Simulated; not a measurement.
# Charge state +1 of H_i (antibonding, by C) in SiC (F-43m)

Wanted: the geometry of H_i (antibonding, by C) at charge +1 in SiC (F-43m), and the states that it brings. We take a cell of 54 host atoms with 1 H put in.

Method: plane-wave PAW DFT, r2SCAN; relaxation and single points of a defect supercell at fixed charge in a uniform background.

## 1. Starting point

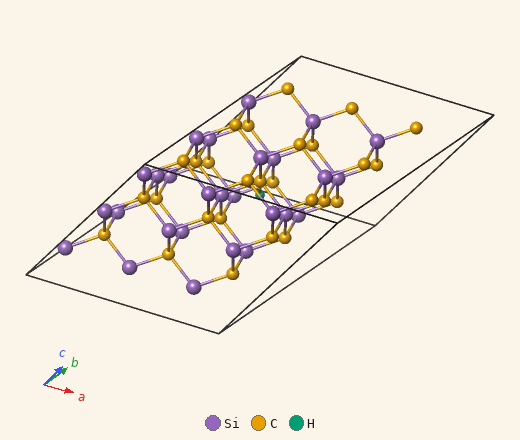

The starting structure, seen from a free direction (silicon purple, carbon orange, hydrogen teal).

The cell holds 55 atoms: 27 Si, 27 C and 1 H. Cell: a = 8.964 Å, b = 8.964 Å, c = 8.964 Å, α = 60.0°, β = 60.0°, γ = 60.0°. It derives from SiC (space group F-43m). Nearest the centre at fractional (0.465, 0.465, 0.271): H55 at 0.00 Å, C28 at 1.07 Å, Si33 at 1.78 Å, Si45 at 1.78 Å, Si27 at 1.78 Å, C44 at 2.21 Å, C32 at 2.21 Å, C26 at 2.21 Å. The cell carries charge +1.

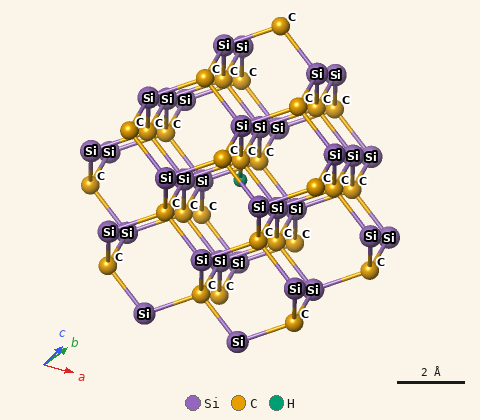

The atoms within 5 Å of the centre.

Structure file:

```xyz
55
Lattice="0.0000 6.3388 6.3388 6.3388 0.0000 6.3388 6.3388 6.3388 0.0000" Properties=species:S:1:pos:R:3 pbc="T T T"
Si    0.0000    0.0000    0.0000
C     1.0565    1.0565    1.0565
Si    2.1129    2.1129    0.0000
C     3.1694    3.1694    1.0565
Si    4.2259    4.2259    0.0000
C     5.2824    5.2824    1.0565
Si    2.1129    0.0000    2.1129
C     3.1694    1.0565    3.1694
Si    4.2259    2.1129    2.1129
C     5.2824    3.1694    3.1694
Si    6.3388    4.2259    2.1129
C     7.3953    5.2824    3.1694
Si    4.2259    0.0000    4.2259
C     5.2824    1.0565    5.2824
Si    6.3388    2.1129    4.2259
C     7.3953    3.1694    5.2824
Si    8.4518    4.2259    4.2259
C     9.5083    5.2824    5.2824
Si    0.0000    2.1129    2.1129
C     1.0565    3.1694    3.1694
Si    2.1129    4.2259    2.1129
C     3.1694    5.2824    3.1694
Si    4.2259    6.3388    2.1129
C     5.2824    7.3953    3.1694
Si    2.1129    2.1129    4.2259
C     3.1694    3.1694    5.2824
Si    4.2259    4.2259    4.2259
C     5.2824    5.2824    5.2824
Si    6.3388    6.3388    4.2259
C     7.3953    7.3953    5.2824
Si    4.2259    2.1129    6.3388
C     5.2824    3.1694    7.3953
Si    6.3388    4.2259    6.3388
C     7.3953    5.2824    7.3953
Si    8.4518    6.3388    6.3388
C     9.5083    7.3953    7.3953
Si    0.0000    4.2259    4.2259
C     1.0565    5.2824    5.2824
Si    2.1129    6.3388    4.2259
C     3.1694    7.3953    5.2824
Si    4.2259    8.4518    4.2259
C     5.2824    9.5083    5.2824
Si    2.1129    4.2259    6.3388
C     3.1694    5.2824    7.3953
Si    4.2259    6.3388    6.3388
C     5.2824    7.3953    7.3953
Si    6.3388    8.4518    6.3388
C     7.3953    9.5083    7.3953
Si    4.2259    4.2259    8.4518
C     5.2824    5.2824    9.5083
Si    6.3388    6.3388    8.4518
C     7.3953    7.3953    9.5083
Si    8.4518    8.4518    8.4518
C     9.5083    9.5083    9.5083
H     4.6668    4.6668    5.8979
```

Known beforehand: the electronic dielectric constant, 7.06, and the static one, 10.43, computed on the host (DFPT, PBEsol, on the r2SCAN cell), and a cell off the functional's own equilibrium shifts the ionic part.

The relaxed host is scaled by −3.0 % along all axes; the dielectric constants are those of the unstrained host.

The cell's shortest repeat is 9.0 Å.

## 2. Geometry, r2SCAN

Each atom starts 0.05 Å or so off its site in a random direction: a symmetric start keeps its symmetry, and would miss off-centre moves and Jahn–Teller distortions. Forces are taken on a 2×2×2 shifted mesh. The cell holds 1 electron fewer than the neutral one, with a uniform background that keeps it neutral on the whole.

The input, qp1.relax/input.yaml:

```yaml
crystal:
  lattice:
    - [0.0, 2.11294736, 2.11294736]
    - [2.11294736, 0.0, 2.11294736]
    - [2.11294736, 2.11294736, 0.0]
  atoms:
    - { symbol: Si, position: [0.0, 0.0, 0.0] }
    - { symbol: C, position: [0.25, 0.25, 0.25] }
  supercell: [3, 3, 3]
  defects:
    - { interstitial: { symbol: H, position: [0.465221, 0.465221, 0.271005] } }
total_charge: 1
basis:
  ecutwfc: 500
  xc_grid: 2
hamiltonian:
  xc: r2scan
  pseudopotentials: { kind: paw, paw: { folder: soft_1 } }
kpoints:
  mp_grid: { grid: [2, 2, 2], shift: [0.5, 0.5, 0.5] }
scf:
  occupations: { method: fixed }
  max_iter: 60
output:
  forces: true
  charged_corrections: { epsilon: 7.06, static_epsilon: 10.43 }
relax:
  f_tol: 0.02
  max_steps: 80
  random_displacement: { amplitude: 0.05, seed: 4137 }
checkpoint:
  write: "../qp1.relax.run"
  compress: false
  write_wavefunctions: true
  write_every: 100000
```

On the command line:

```console
dft run input.yaml --threads 4 --pin off --max-ram 7536MiB --backend cpu --events-out ev --progress --plain --runs-dir out
```

Numbers of over 12 decimals in the logs are rounded to 6 here.

The log of the run:

```text
[... repeated set-up lines and file paths are left out, and long positions are rounded to six places ...]
Engine: dft, aarch64-unknown-linux-gnu
Pseudopotentials: kind: paw
Pseudopotential: Si, paw, valence charge 4, recommended cutoff 500 eV (meta_gga), soft_1/Si.paw
Pseudopotential: C, paw, valence charge 4, recommended cutoff 500 eV (meta_gga), soft_1/C.paw
Pseudopotential: H, paw, valence charge 1, recommended cutoff 500 eV (meta_gga), soft_1/H.paw
Functional definition: r2SCAN
  parameter k0 = 0.174
  parameter k1 = 0.065
  parameter a1 = 4.9479
  exchange = r2scan_x(k0 = k0, k1 = k1, a1 = a1)
  correlation = r2scan_c
Crystal: 55 atoms, lattice volume = 509.401 Å³
Basis set: ecut = 500 eV, 12939 PW (Γ), exchange–correlation on 144×144×144 points (8 copies of the dense FFT grid, shifted against one another)
Bands: 163, of which v1, the nominal top of the filled ones, is band 108 counted from 1 (107 counted from 0)
Symmetry: 1 space group operations
k-points: 4 of 8 (time reversal used)
Non-local potential: Si, projectors of the file, l = 0: 2, l = 1: 2, l = 2: 1
Non-local potential: C, projectors of the file, l = 0: 2, l = 1: 2, l = 2: 1
Non-local potential: H, projectors of the file, l = 0: 2, l = 1: 1
PAW form: soft (Blöchl's): semilocal exchange-correlation on the pseudo side does not see the compensation charge
PAW frozen core: Si, regenerated for the run's functional (the file was generated under x = pbe(κ = 0.804, μ = 0.219515), c = pbe(β = 0.066725))
PAW frozen core: C, regenerated for the run's functional (the file was generated under x = pbe(κ = 0.804, μ = 0.219515), c = pbe(β = 0.066725))
PAW one-centre angular grid: Si, 302 points (default); XC on 160 Gauss nodes
PAW one-centre angular grid: C, 302 points (default); XC on 219 of its mesh's 2255 points in the sphere
PAW one-centre angular grid: H, 302 points (default); XC on 160 Gauss nodes
Initial density: superposition of atomic densities (chi_scale 0.1, normalization cell, long waves kept (reshape's long-wave potential 0.01 eV rms))
Initial wavefunctions: pseudopotential atomic-orbital guess
Functional: x = r2scan, c = r2scan; τ floored in thin density (d = 2e-4 eV/Å³)
SCF iter   1: F=—  HF=-24122.407414 eV  |F-HF|=—  |Δ(HF+E_count)|=         —  Δρ=1.55e-1  dr2=1.45e2  dr2_τ=1.75e1  ethr=3.10e-3  ⟨swp⟩=5.0  Hψ=2290  notcnv=0  defer=203
preconditioner: auto → Resta (q_TF=auto, 2.365 Å⁻¹)  ε∞=3.8  [insulator: Δε(μ)=3.802 eV  Ē_g=14.570 eV  n_scr=112 (ndim 8)  ℏωp=24.2 eV  f_vac=0.000  ε∞_Penn≈3.8]
SCF iter   2: F=—  HF=-24084.785265 eV  |F-HF|=—  |Δ(HF+E_count)|=    3.76e1  Δρ=5.68e-2  dr2=1.59e1  dr2_τ=1.60e0  ethr=3.10e-3  ⟨swp⟩=3.0  Hψ=1484  notcnv=0  defer=206
SCF iter   3: F=—  HF=-24084.962353 eV  |F-HF|=—  |Δ(HF+E_count)|=   1.77e-1  Δρ=1.97e-2  dr2=1.28e0  dr2_τ=4.99e-2  ethr=3.10e-3  ⟨swp⟩=2.8  Hψ=907  notcnv=0  defer=208
SCF iter   4: F=—  HF=-24085.234376 eV  |F-HF|=—  |Δ(HF+E_count)|=   2.72e-1  Δρ=2.05e-3  dr2=1.47e-2  dr2_τ=2.01e-3  ethr=5.91e-4  ⟨swp⟩=3.0  Hψ=1093  notcnv=0  defer=202
SCF iter   5: F=—  HF=-24085.233848 eV  |F-HF|=—  |Δ(HF+E_count)|=   5.29e-4  Δρ=3.65e-4  dr2=6.96e-4  dr2_τ=6.94e-5  ethr=6.81e-6  ⟨swp⟩=2.0  Hψ=894  notcnv=0  defer=212
SCF iter   6: F=—  HF=-24085.234188 eV  |F-HF|=—  |Δ(HF+E_count)|=   3.40e-4  Δρ=1.03e-4  dr2=5.46e-5  dr2_τ=7.22e-6  ethr=3.22e-7  ⟨swp⟩=2.0  Hψ=958  notcnv=0  defer=212
SCF iter   7: F=-24085.234185 eV  HF=-24085.234186 eV  |F-HF|=2.55e-7  |Δ(HF+E_count)|=   1.95e-6  Δρ=2.65e-5  dr2=2.78e-6  dr2_τ=2.84e-7  ethr=4.63e-9  ⟨swp⟩=5.0  Hψ=2235  notcnv=0
SCF 1 converged in 7 iterations: F = -24085.234185 eV  dr2 = 2.78e-6
  greatest PAW one-centre occupation: 0.684 electrons in one spin orbital (limit 2), on the C atom at site 27 (counted from 0), in its partial waves of l = 0
relax step   1: F+E_penalty+E_count = -24085.23418530 eV  Δ(F+E_penalty+E_count) = +0.000e0 eV  max|allowed force component| = 3.372e0 eV/Å  Δτ_max = 0.0000 Å  (7 SCF iters, dr2 threshold 1.00e-5 eV, accepted)
[... the SCF cycles and remarks between the steps are left out from here to the last step ...]
relax step   2: F+E_penalty+E_count = -24087.19487053 eV  Δ(F+E_penalty+E_count) = -1.961e0 eV  max|allowed force component| = 1.401e0 eV/Å  Δτ_max = 0.0632 Å  (5 SCF iters, dr2 threshold 1.00e-4 eV, accepted)
relax step   3: F+E_penalty+E_count = -24087.86410707 eV  Δ(F+E_penalty+E_count) = -6.692e-1 eV  max|allowed force component| = 1.198e-1 eV/Å  Δτ_max = 0.0446 Å  (5 SCF iters, dr2 threshold 1.00e-4 eV, accepted)
relax step   4: F+E_penalty+E_count = -24087.86612134 eV  Δ(F+E_penalty+E_count) = -2.014e-3 eV  max|allowed force component| = 2.223e-2 eV/Å  Δτ_max = 0.0275 Å  (4 SCF iters, dr2 threshold 8.97e-7 eV, accepted)
relax step   5: F+E_penalty+E_count = -24087.86628587 eV  Δ(F+E_penalty+E_count) = -1.645e-4 eV  max|allowed force component| = 1.250e-2 eV/Å  Δτ_max = 0.0139 Å  (4 SCF iters, accepted)
SCF iter   1: F=—  HF=-24087.865828 eV  |F-HF|=—  |Δ(HF+E_count)|=         —  Δρ=9.26e-4  dr2=2.44e-3  dr2_τ=7.74e-4  ethr=1.10e-5  ⟨swp⟩=5.8  Hψ=1445  notcnv=0  defer=211
SCF iter   2: F=—  HF=-24087.866095 eV  |F-HF|=—  |Δ(HF+E_count)|=   2.67e-4  Δρ=5.06e-4  dr2=6.27e-4  dr2_τ=2.19e-5  ethr=1.13e-6  ⟨swp⟩=2.0  Hψ=1035  notcnv=0  defer=211
SCF iter   3: F=—  HF=-24087.866160 eV  |F-HF|=—  |Δ(HF+E_count)|=   6.49e-5  Δρ=6.25e-5  dr2=1.19e-5  dr2_τ=2.49e-6  ethr=2.90e-7  ⟨swp⟩=2.0  Hψ=878  notcnv=0  defer=211
SCF iter   4: F=—  HF=-24087.866443 eV  |F-HF|=—  |Δ(HF+E_count)|=   2.84e-4  Δρ=1.42e-5  dr2=6.29e-7  dr2_τ=6.27e-8  ethr=5.52e-9  ⟨swp⟩=2.0  Hψ=888  notcnv=0  defer=206
SCF iter   5: F=-24087.866444 eV  HF=-24087.866444 eV  |F-HF|=1.65e-8  |Δ(HF+E_count)|=   3.82e-7  Δρ=2.93e-6  dr2=2.72e-8  dr2_τ=3.53e-9  ethr=4.63e-11  ⟨swp⟩=5.2  Hψ=2247  notcnv=0
SCF 6 converged in 5 iterations: F = -24087.866444 eV  dr2 = 2.72e-8
relax step   6: F+E_penalty+E_count = -24087.86644353 eV  Δ(F+E_penalty+E_count) = -1.577e-4 eV  max|allowed force component| = 1.498e-2 eV/Å  Δτ_max = 0.0394 Å  (5 SCF iters, accepted)
NSCF: frozen V_eff on 4 k-points
the band table was solved once a step of the walk had ended and its energy, with any forces and stress, was formed, with the checks that follow a solve (3806 applications of the Hamiltonian). They found nothing against the state; [...]
iter 1 solved again at ethr=1.26e-11 eV; its pass at ethr=3.10e-3 eV (dr2=2.72e-8 eV) is discarded
SCF iter   1: F=—  HF=-24087.866444 eV  |F-HF|=—  |Δ(HF+E_count)|=         —  Δρ=2.93e-6  dr2=2.72e-8  dr2_τ=3.53e-9  ethr=1.26e-11  ⟨swp⟩=1.0  Hψ=1820  notcnv=0
SCF iter   2: F=-24087.866444 eV  HF=-24087.866444 eV  |F-HF|=8.61e-9  |Δ(HF+E_count)|=   1.32e-8  Δρ=1.69e-6  dr2=8.49e-9  dr2_τ=4.22e-10  ethr=1.26e-11  ⟨swp⟩=3.2  Hψ=1533  notcnv=0
SCF 7 converged in 2 iterations: F = -24087.866444 eV  dr2 = 8.49e-9
NSCF: frozen V_eff on 4 k-points
the band table was solved once a step of the walk had ended and its energy, with any forces and stress, was formed, with the checks that follow a solve (2464 applications of the Hamiltonian). They found nothing against the state; [...]
SCF converged after 2 iterations
Free energy (F): -24087.866444 eV
Harris-Foulkes:  -24087.866444 eV  (|F-HF|=8.61e-9)
Internal energy: -24087.866444 eV  (E = F + TS)
E sigma→0 (E₀):  -24087.866444 eV
Fermi energy:    10.491500 eV
--- Per-component energies (eV) ---
  E_band       = 889.599243
  E_kinetic    = 3755.208700
  E_local      = -2418.586620  (includes V_loc(G=0)·N_el)
  E_nonlocal   = 1214.275618
  E_hartree    = 850.223916
  E_xc         = -2786.579118
  E_vxc        = -3246.205450  (∫ρ·V_xc dr)
  E_paw        = -16749.523479  (= ΣΔE_a)
  E_vpaw       = -265.756307  (= ΣTr[D̂ρ^β])
  E_aug_tail   = 0.000301  (compensation charges beyond the density's cutoff)
  E_vtau       = 150.215128  (kinetic-family band-sum trace: ∫τ·v_τ [+ j·A + Jᵃ·Aᵃ] dr)
  E_ewald      = -7950.153173
  E_core_change = -2.732589  (= ΣΔE_core)
  E_smearing   = -0.000000  (= −TS)
  E_closure    = 0.000000  (closes the sum)
  E_deformation_potential = 19.868776  (in the stress; not in F)
  Σ components = -24087.866444   (vs F -24087.866444, Δ=0.00e0)
--- Forces (eV/Å), atoms counted from 1 ---
  atom   1  Si    -0.00069422    -0.00098682     0.00185217
  atom   2  C      0.00042416     0.00038447    -0.00063540
  [... 23 atoms left out ...]
  atom  26  C     -0.00246851    -0.00137810    -0.00124736
  atom  27  Si     0.00043246    -0.00316765    -0.00298825
  atom  28  C     -0.00978841    -0.00681902     0.01493089
  [... 2 atoms left out ...]
  atom  31  Si     0.00231240    -0.00044830     0.00314471
  atom  32  C     -0.00297938    -0.00229569    -0.00178032
  atom  33  Si    -0.00006226     0.00235179    -0.00139314
  [... 10 atoms left out ...]
  atom  44  C     -0.00507707     0.00007282    -0.00207238
  atom  45  Si     0.00414903    -0.00451261    -0.00040000
  [... 3 atoms left out ...]
  atom  49  Si     0.00122852     0.00096413     0.00113247
  [... 5 atoms left out ...]
  atom  55  H      0.01057777     0.01131361    -0.00567190
  max |Σ_I F_I| component: 9.47e-3 eV/Å
--- Charged-cell corrections in eV (Makov–Payne, q = +1.000 e, ε = 10.430) ---
  F (periodic)     = -24087.866444  (uncorrected; the corrections below are reported, never added to it)
  E_corr1          = +0.249646  (monopole, q²α_M/2εL)
  F Makov-Payne    = -24087.616798  (F + E_corr1; no measured alignment; for a localised charge, not one spread in a band: unchecked)
  no potential alignment in this run, which stands beside a crystal: run the host's input off dft write-host-input, and read the two finished runs by dft place-levels (neither reads a slab, a wire or a sheet, whose cell leaves a vacuum)
--- Band table (eV) ---
  k-point 0: bands = ["-6.4366", "-5.3905", "-4.7595", "-4.2708", [... 155 left out ...] "19.7207", "20.1196", "20.1929", "20.2019"]
  k-point 1: bands = ["-6.1928", "-5.5355", "-5.1652", "-4.7781", [... 155 left out ...] "19.8665", "19.9108", "19.9275", "20.0819"]
  [... further k-points left out ...]
--- Relaxed structure (6 steps of the walk, 6 accepted, 0 SCFs on fresh bases) ---
  F+E_penalty+E_count = -24087.86644353 eV   max|allowed force component| = 1.498e-2 eV/Å
  atoms:
    - { symbol: Si, position: [0.000797, -0.000587, 0.000118] }
    - { symbol: C, position: [0.084671, 0.083293, 0.082445] }
    [... 23 atoms left out ...]
    - { symbol: C, position: [0.416901, 0.415511, 0.084549] }
    - { symbol: Si, position: [0.326837, 0.325385, 0.334614] }
    - { symbol: C, position: [0.420887, 0.419468, 0.408160] }
    [... 2 atoms left out ...]
    - { symbol: Si, position: [0.332556, 0.667015, 0.000392] }
    - { symbol: C, position: [0.417088, 0.750024, 0.084250] }
    - { symbol: Si, position: [0.328160, 0.678921, 0.334077] }
    [... 10 atoms left out ...]
    - { symbol: C, position: [0.751395, 0.415722, 0.084252] }
    - { symbol: Si, position: [0.680335, 0.326733, 0.334083] }
    [... 3 atoms left out ...]
    - { symbol: Si, position: [0.668343, 0.666968, 0.000392] }
    [... 5 atoms left out ...]
    - { symbol: H, position: [0.466766, 0.465510, 0.257778] }
```

Wall time 2.4 min (4 threads of Arm Neoverse V1, shared host); peak memory 2.6 GiB; 9.2 min of CPU time.

Relaxation path:

```
step  energy less that of the first step (eV)  largest force component (eV/Å)
   1                                   0.0000                          3.3723
   2                                  -1.9607                          1.4008
   3                                  -2.6299                          0.1198
   4                                  -2.6319                          0.0222
   5                                  -2.6321                          0.0125
   6                                  -2.6323                          0.0150
```

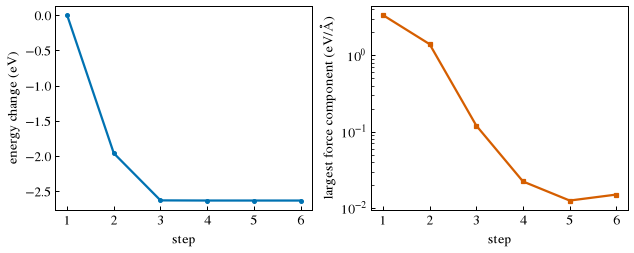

Energy and largest force along the relaxation.

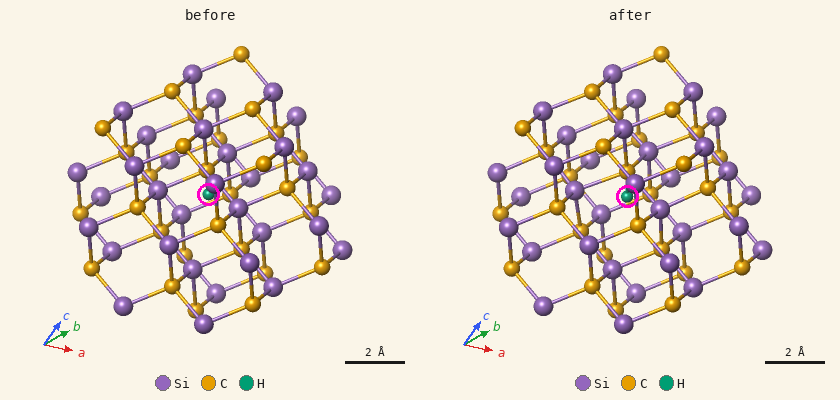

Before and after: the atoms that start within 5 Å of the centre. H55, which moves most, is ringed if it is among them.

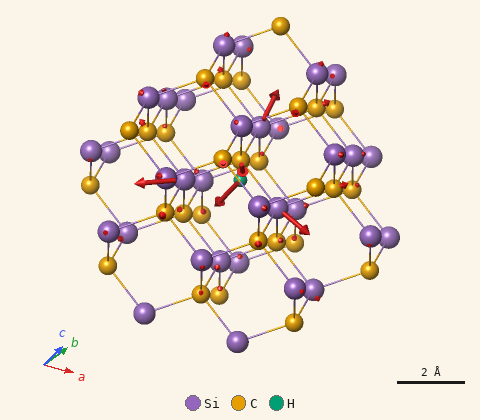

Displacements in the relaxation from the typed sites near the centre, exaggerated, the mean shift taken out; the longest in the cell stands for 0.11 Å.

The atoms that moved most (Å, from the sites as typed, ahead of the random displacement, the mean shift of all atoms taken out):

```
atom      dx      dy      dz  length
 H55  -0.078  -0.079   0.007   0.112
Si27  -0.039  -0.038  -0.096   0.110
Si45  -0.033   0.086   0.040   0.101
Si33   0.086  -0.033   0.041   0.101
 C28  -0.033  -0.032   0.040   0.061
 C30  -0.017  -0.017   0.009   0.025
 C46   0.013   0.015   0.010   0.022
 C34   0.015   0.013   0.010   0.022
```

The largest force component ends at 0.0150 eV/Å, within the tolerance of 0.02 eV/Å. The energy fell by 2.63 eV, counted from the randomly displaced start.

Neighbours of H55 at the end:

```
atom  distance (Å)
 C28         1.103
Si27         1.863
Si33         1.937
Si45         1.939
 C26         2.098
 C32         2.171
 C44         2.172
Si31         2.543
Si43         2.544
Si49         2.603
```

(Part 1 of 2 ends here.)

[Logs are printed without paths, hosts, clocks, repeated set-up lines and the standing remarks that a program may print on its own settings, such as how far it seeks lower states.]

[Hosts, paths, dates, database ids (printed as entryN), source tags and the programs' standing remarks are cut or masked in the printed files.]

[A defect's name tells the site on which it was built; relaxed atoms can leave that site.]

[For some hosts the program warned that the k-mesh of the response run may be too coarse for force constants and the static dielectric constant; such warnings are not shown here.]
